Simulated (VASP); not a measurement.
# Bands of HgS along high-symmetry lines

Metacinnabar (HgS), cubic, space group F4̄3m (No. 216); a = 5.852 Å. These bands were computed with r²SCAN and spin–orbit coupling in VASP (a plane-wave cutoff of 350 eV and 6 × 6 × 6 k-points). Dots are the computed points. Zero is the top of the valence band.

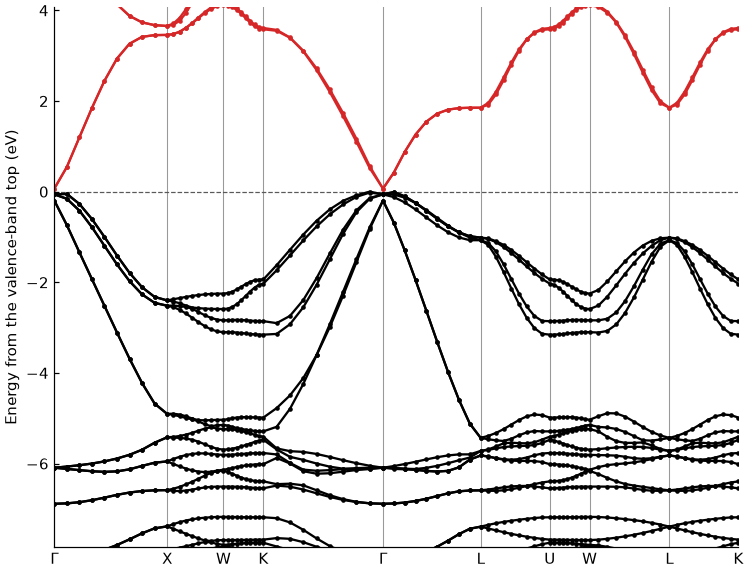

**Where on the path is the highest filled state?** Between Γ and K (about 11 % of the way from Γ). Another maximum, between Γ and L (about 11 % of the way from Γ), lies only 8 meV lower.

**Where does the lowest empty state lie?** At Γ.

**Is the gap on this path direct, and how large is it?** Indirect, 0.07 eV; the smallest vertical gap is 0.13 eV.

Run time: 5.5 min on 4 MPI ranks of AMD EPYC 7R43 (Zen 3), shared host (VASP, SCF and bands, r2SCAN, spin-orbit, HgS, 2 atoms, k-mesh 6×6×6, cutoff 350 eV).
